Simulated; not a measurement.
# NaNiO₂: which moments are parallel?

NaNiO₂ in the monoclinic space group C2/m. Collinear spins, PBEsol+U. Arrows show the moments; their direction in space is only a way to draw them. Other atoms are drawn small. Thin lines mark a cell that repeats in the calculation.

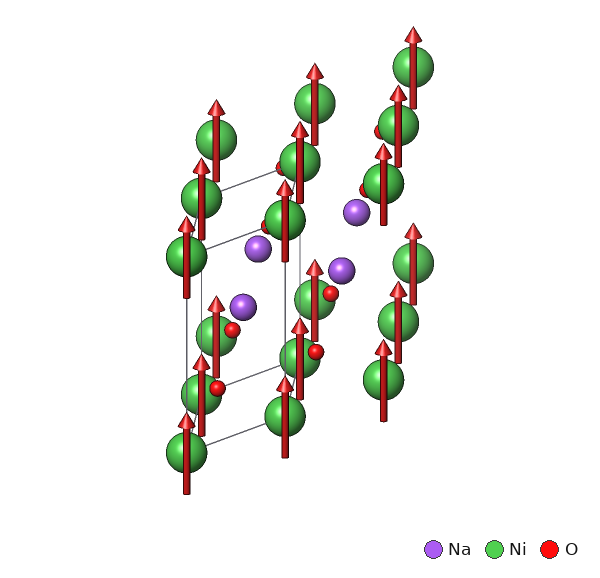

The Ni atoms carry 1.15 μB each, as the program attributes them to the atoms. The cell that ran holds one such atom, so the moments of all Ni atoms are parallel by construction. Whether this order is the lowest in energy takes runs of other orders to tell.

Measured cost: 30 s on 2 threads of Arm Neoverse V1, shared host (SCF, PBEsol+U, spin-polarised, NaNiO2, 4 atoms, k-mesh 12×12×6, cutoff 420 eV).
